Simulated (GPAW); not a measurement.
# X-ray absorption near the K edge of Al

Aluminum (Al) (space group Fm3̄m, No. 225), a = 4.050 Å. The absorbing Al atom has 12 Al at 2.86 Å as nearest neighbours. The Al K edge was computed with PBE in GPAW, from dipole transitions into the empty bands. One of the 16 atoms of the repeated cell carries a core hole, and the excited electron sits in the lowest empty state. The lines are broadened by a Gaussian of 0.9 eV full width that widens to 3.5 eV at 25 eV.

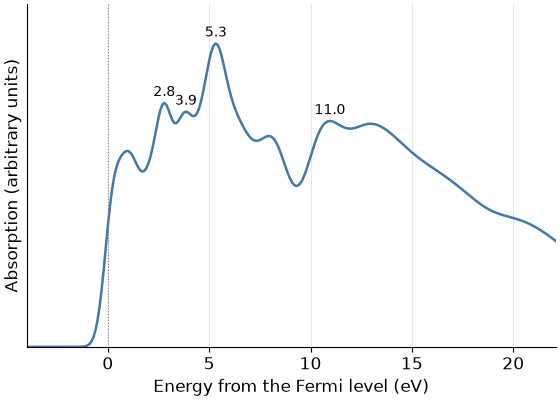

The strongest maximum lies 5.3 eV above the Fermi level; the next highest stand at 2.8 eV, 3.9 eV, 7.9 eV, 11.0 eV and 13.0 eV (80 %, 78 %, 69 %, 74 % and 74 % of its height). With holes 7.0 Å apart the shape may not be converged with the size of the cell. At the upper end the intensity may be too low, as the partial waves used there are incomplete.

Measured cost of the runs behind these results (GPAW, PBE, Al, cutoff 430 eV), all on 4 MPI ranks of Arm Neoverse V2, shared host:

| run | atoms | k-mesh | spectrum's k-mesh | empty bands | core hole | wall time |
| --- | --- | --- | --- | --- | --- | --- |
| SCF | 1 | 10×10×10 | – | – | – | 2.4 s |
| core-level spectrum | 16 | 4×4×4 | 5×5×5 | 161 | XCH | 1.7 min |
